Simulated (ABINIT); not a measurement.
# AlN (P6_3/mmc): G0W0 with ABINIT, start to end, part 3 of 3

How does a plane-wave GW calculation on AlN (P6_3/mmc) run from the first input to the gap?

ABINIT 10.8.3; LDA and many-body steps on it, plane waves. Known limits of the many-body steps: not at the basis limit; coarse k mesh.

So far. Step 3 (Bands along the symmetry lines): The gap is 3.298 eV, as in the run before at this level. Step 4 (Empty states on the mesh, 3×3×2 mesh, 28 bands): On this mesh the gap is 3.298 eV.

### Step 5. Screening, 3×3×2 mesh, 24 bands, screening to 87.1 eV

The RPA dielectric matrix is built and inverted for each q.

This step: RPA screening on LDA, plane waves, norm-conserving pseudopotentials.

Contents of run.abi:

```
acell 3*1.0 Angstrom
rprim 
  3.312115741816 -0.000000000004 0.000000000000
  -1.656057870905 2.868376372688 0.000000000000
  0.000000000000 0.000000000000 4.187563000000
ntypat 2
znucl 13 7
natom 4
typat 1 1 2 2
xred 
  0.333333333333 0.666666666667 0.750000000000
  0.666666666667 0.333333333333 0.250000000000
  0.333333333333 0.666666666667 0.250000000000
  0.666666666667 0.333333333333 0.750000000000
pp_dirpath "pseudos"
pseudos "Al.upf, N.upf"
ecut 36
ngkpt 3 3 2
nshiftk 1
shiftk 0 0 0
kptopt 1
chksymbreak 0
istwfk *1
occopt 1
irdwfk 1
optdriver 3
nband 24
ecuteps 3.2
inclvkb 2
awtr 1
symchi 1
indata_prefix "in"
outdata_prefix "out"
tmpdata_prefix "tmp"
```

Run with:

```sh
> OMP_NUM_THREADS=1 mpirun -n 4 abinit run.abi > log
```

Numbers of over 12 decimals in the logs are rounded to 6 here.

The log of the run:

```text
.Version 10.8.3 of ABINIT. v10.8.2 released Aug 2026.

 Symmetries : space group P6_3/m m c (#194); Bravais hP (primitive hexag.)
[... echo of the input left out ...]
== DATASET  1 ==================================================================
-   mpi_nproc: 4, omp_nthreads: 1 (-1 if OMP is not activated)

--- !DatasetInfo
iteration_state: {dtset: 1, }
dimensions: {natom: 4, nkpt: 6, mband: 24, nsppol: 1, nspinor: 1, nspden: 1, mpw: 2794, }
cutoff_energies: {ecut:  36.0, pawecutdg:  -1.0, }
electrons: {nelect:   1.60000000E+01, charge:   0.00000000E+00, occopt:   1.00000000E+00, tsmear:   1.00000000E-02, }

 SCREENING: Calculation of the susceptibility and dielectric matrices

 Based on a program developped by R.W. Godby, V. Olevano, G. Onida, and L. Reining.
 Incorporated in ABINIT by V. Olevano, G.-M. Rignanese, and M. Torrent.
.Using double precision arithmetic ; gwpc =  8

[... cell and pseudopotentials left out ...]
--------------------------------------------------------------------------------

 ==== K-mesh for the wavefunctions ====
 Number of points in the irreducible wedge :     6
[... list of points left out ...]
 Together with 24 symmetry operations and time-reversal symmetry
 yields    18 points in the full Brillouin Zone.

 ==== Q-mesh for the screening function ====
 Number of points in the irreducible wedge :     6
[... list of points left out ...]
 Together with 24 symmetry operations and time-reversal symmetry
 yields    18 points in the full Brillouin Zone.

 setmesh: FFT mesh size selected  =    24x   24x   30
          total number of points  =        17280

 vcoul_init : cutoff-mode = AUXILIARY_FUNCTION
 q-points for optical limit:   1
     1)      0.000010    0.000020    0.000030

- screening: taking advantage of time-reversal symmetry
- Maximum band index for partially occupied states nbvw = 8
- Remaining bands to be divided among processors   nbcw = 16
- Number of bands treated by each node ~4

 Number of electrons calculated from density =   16.0000; Expected =   16.0000
 average of density, n =  0.059596
 r_s =    1.5882
 omega_plasma =   23.5486 [eV]

 calculating chi0 at frequencies [eV] :
  1    0.000000E+00    0.000000E+00
  2    0.000000E+00    2.354864E+01

--------------------------------------------------------------------------------
  q-point number  1        q = ( 0.000000, 0.000000, 0.000000) [r.l.u.]
--------------------------------------------------------------------------------
[... chi0 elements left out ...]
 For q-point:  0.000010 0.000020 0.000030
  dielectric constant =   4.8932
  dielectric constant without local fields =   5.2322

  Average fulfillment of the sum rule on Im[epsilon] for q-point    1 :     30.82  [%]
[... wings left out ...]
  q-point number  2        q = ( 0.333333, 0.000000, 0.000000) [r.l.u.]
--------------------------------------------------------------------------------
[... chi0 elements left out ...]
  Average fulfillment of the sum rule on Im[epsilon] for q-point    2 :     49.18  [%]

 [... 4 further q-points ...]
```

Run time: 3 s. Hardware: 4 MPI ranks of Arm Neoverse V1, shared host; peak memory 0.1 GiB.

Numbers from this step:

```
ε∞ with local fields, on this mesh, along the program's q direction : 4.893
the same without local fields                                       : 5.232
plasma frequency                                                    : 23.55 eV
plane waves in the screening matrix                                 : 73
```

Local fields lower ε∞ by 6 %. On a Γ-centred mesh this coarse the value itself is usually too large, while a short band sum pulls it down.

### Step 6. Self-energy, 3×3×2 mesh, 24 bands, screening to 87.1 eV

The self-energy is evaluated for the states that the input lists, and the levels follow from it, in one-shot runs by the linearised quasiparticle equation.

This step: G0W0 on LDA, plane waves, norm-conserving pseudopotentials.

Edit run.abi of step 5 so:

```diff
@@ -25,8 +25,15 @@
 irdwfk 1
-optdriver 3
+optdriver 4
 nband 24
+gwcalctyp 0
+ecutsigx 36
+symsigma 1
+nkptgw 1
+kptgw 
+  0.0000000000 0.0000000000 0.0000000000
+bdgw 
+  6 10
 ecuteps 3.2
-inclvkb 2
-awtr 1
-symchi 1
+irdscr 1
+ppmodel 1
 indata_prefix "in"
```

The log of the run:

```text
.Version 10.8.3 of ABINIT. v10.8.2 released Aug 2026.

 Symmetries : space group P6_3/m m c (#194); Bravais hP (primitive hexag.)
[... echo of the input left out ...]
== DATASET  1 ==================================================================
-   mpi_nproc: 4, omp_nthreads: 1 (-1 if OMP is not activated)

--- !DatasetInfo
iteration_state: {dtset: 1, }
dimensions: {natom: 4, nkpt: 6, mband: 24, nsppol: 1, nspinor: 1, nspden: 1, mpw: 2794, }
cutoff_energies: {ecut:  36.0, pawecutdg:  -1.0, }
electrons: {nelect:   1.60000000E+01, charge:   0.00000000E+00, occopt:   1.00000000E+00, tsmear:   1.00000000E-02, }

 SIGMA: Calculation of the GW corrections

 Based on a program developped by R.W. Godby, V. Olevano, G. Onida, and L. Reining.
 Incorporated in ABINIT by V. Olevano, G.-M. Rignanese, and M. Torrent.
.Using double precision arithmetic ; gwpc =  8

[... cell and pseudopotentials left out ...]
--------------------------------------------------------------------------------

 ==== K-mesh for the wavefunctions ====
 Number of points in the irreducible wedge :     6
[... list of points left out ...]
 Together with 24 symmetry operations and time-reversal symmetry
 yields    18 points in the full Brillouin Zone.

 ==== Q-mesh for screening function ====
 Number of points in the irreducible wedge :     6
[... list of points left out ...]
 Together with 24 symmetry operations and time-reversal symmetry
 yields    18 points in the full Brillouin Zone.

 vcoul_init : cutoff-mode = AUXILIARY_FUNCTION
 q-points for optical limit:   1
     1)      0.000010    0.000020    0.000030
 setmesh: FFT mesh size selected  =    36x   36x   48
          total number of points  =        62208

 Number of electrons calculated from density =   16.0000; Expected =   16.0000
 average of density, n =  0.059596
 r_s =    1.5882
 omega_plasma =   23.5486 [eV]

 === KS Band Gaps ===
  >>>> For spin  1
   Minimum direct gap =   3.2978 [eV], located at k-point      :   0.0000  0.0000  0.0000
   Fundamental gap    =   3.2978 [eV], Top of valence bands at :   0.0000  0.0000  0.0000
                                       Bottom of conduction at :   0.0000  0.0000  0.0000
 SIGMA fundamental parameters:
 PLASMON POLE MODEL  1
 number of plane-waves for SigmaX                 2763
 number of plane-waves for SigmaC and W             73
 number of plane-waves for wavefunctions          2763
 number of bands                                    24
 number of independent spin polarizations            1
 number of spinorial components                      1
 number of k-points in IBZ                           6
 number of q-points in IBZ                           6
 number of symmetry operations                      24
 number of k-points in BZ                           18
 number of q-points in BZ                           18
 number of frequencies for dSigma/dE                 9
 frequency step for dSigma/dE [eV]                0.25
 number of omega for Sigma on real axis              0
 max omega for Sigma on real axis  [eV]           0.00
 zcut for avoiding poles [eV]                     0.10

 EPSILON^-1 parameters (SCR file):
 dimension of the eps^-1 matrix on file             73
 dimension of the eps^-1 matrix used                73
 number of plane-waves for wavefunctions          2763
 number of bands                                    24
 number of q-points in IBZ                           6
 number of frequencies                               2
 number of real frequencies                          1
 number of imag frequencies                          1

 matrix elements of self-energy operator (all in [eV])

 Perturbative Calculation

--- !SelfEnergy_ee
iteration_state: {dtset: 1, }
kpoint     : [   0.000,    0.000,    0.000, ]
spin       : 1
KS_gap     :    3.298
QP_gap     :    4.409
Delta_QP_KS:    1.111
data: !SigmaeeData |
     Band     E0 <VxcDFT>   SigX SigC(E0)      Z dSigC/dE  Sig(E)    E-E0       E
        6   5.877 -16.550 -20.610   4.123   0.798  -0.253 -16.500   0.050   5.927
        7   5.877 -16.550 -20.610   4.123   0.798  -0.253 -16.500   0.050   5.927
        8   7.479 -17.371 -20.916   3.926   0.799  -0.251 -17.066   0.305   7.784
        9  10.777 -12.544  -7.617  -3.213   0.826  -0.210 -11.128   1.416  12.193
       10  11.740 -10.531  -5.315  -3.369   0.838  -0.194  -8.984   1.547  13.287

== END DATASET(S) ==============================================================
================================================================================

 -outvars: echo values of variables after computation  --------
           etotal      0.0000000000E+00
            nband          24
             nkpt           6
          spgroup         194
 [... the other variables as echoed above ...]

 Calculation completed.
```

Run time: 2.4 s. Hardware: 4 MPI ranks; peak memory 0.11 GiB.

Numbers from this step:

| Property | Result |
| --- | --- |
| G0W0 gap on the points computed | 4.409 eV |
| starting gap on the mesh | 3.298 eV |
| k of the valence top | 0, 0, 0 |
| k of the conduction bottom | 0, 0, 0 |
| Z at the valence top | 0.799 |
| Z at the conduction bottom | 0.826 |
| least direct G0W0 gap on the computed points | 4.409 eV |

The gap on the mesh goes from 3.30 eV to 4.41 eV, a correction of +1.11 eV.

Limits: finite bands, cutoff and mesh; coarse k mesh. v1 is the top filled band, c1 the lowest empty one. Levels before and after the correction, in eV, zero at the valence-band top of each column:

|  | conduction bottom | valence top |
| --- | --- | --- |
| Kohn-Sham | 3.30 | 0.00 |
| G0W0 | 4.41 | 0.00 |

|  | level | energy (eV) |
| --- | --- | --- |
| Kohn-Sham | Γ v3-v2 | -1.602 |
| Kohn-Sham | Γ v1 | 0.000 |
| Kohn-Sham | Γ c1 | 3.298 |
| Kohn-Sham | Γ c2 | 4.261 |
| G0W0 | Γ v3-v2 | -1.857 |
| G0W0 | Γ v1 | 0.000 |
| G0W0 | Γ c1 | 4.409 |
| G0W0 | Γ c2 | 5.503 |

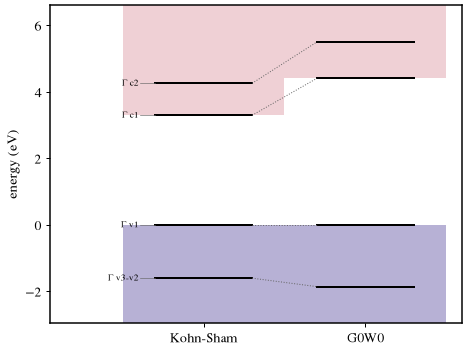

Levels before and after the correction. Shaded: valence and conduction bands.

### Step 7. Where the time went

Times are wall times on 4 MPI ranks of Arm Neoverse V1, shared host, good to a factor of about two.

| step | time | share | memory (GiB) |
| --- | --- | --- | --- |
| ground state | 10 s | 28 % | 0.29 |
| bands along the symmetry lines | 16 s | 44 % | 0.29 |
| empty states on the mesh | 4.8 s | 13 % | 0.24 |
| screening | 3 s | 8 % | 0.1 |
| self-energy | 2.4 s | 7 % | 0.11 |

### Step 8. Outcome

```
LDA gap              : 3.30 eV, direct
G0W0 gap on the mesh : 4.41 eV
GW settings          : 3×3×2 mesh, 24 bands, screening to 87.1 eV, Godby-Needs plasmon pole
known limits         : not at the basis limit; coarse k mesh
```

G0W0 moves the gap on the mesh from 3.30 eV to 4.41 eV (+1.11 eV), with Z of 0.80 and 0.83 at the edges. Local fields lower the RPA ε∞ on this mesh from 5.23 to 4.89; a Γ-centred mesh this coarse tends to raise both, most where the direct gap is narrow, while a short band sum lowers them. Only 1 of the mesh's irreducible points was corrected, so a valley elsewhere could overtake. The dearest step here is «bands along the symmetry lines». Bands and cutoff are finite, so the gap is not at the basis limit. The miss can reach some tenths of an eV and take either sign; the mesh is an error of its own. In the G0W0 run levels were corrected at 1 k point alone, so a gap called «on the mesh» is the least over those, and an edge elsewhere would be missed. The 3×3×2 mesh is coarse for this cell, which bears on the long-range parts of exchange and screening.

[Paths, hosts, dates, memory and timing lines, banners, echoed tables and standing remarks are left out of the program output.]

[Logs are printed without paths, hosts, clocks, repeated set-up lines and the standing remarks that a program may print on its own settings, such as how far it seeks lower states.]

[Runs of the session that timed out or met a known fault of the program may be left out.]

[Hosts, paths, dates, database ids (printed as entryN), source tags and the programs' standing remarks are cut or masked in the printed files.]

[G0W0 gaps are taken among the corrected bands and points alone; a level outside them can change the order at an edge.]

[Where the unnamed code stands beside ABINIT at settings called matched, ABINIT's density can come from a denser mesh and the files from another edition; pairs whose starting gaps differed by over 0.03 eV were left out, so agreement reads better than it is.]
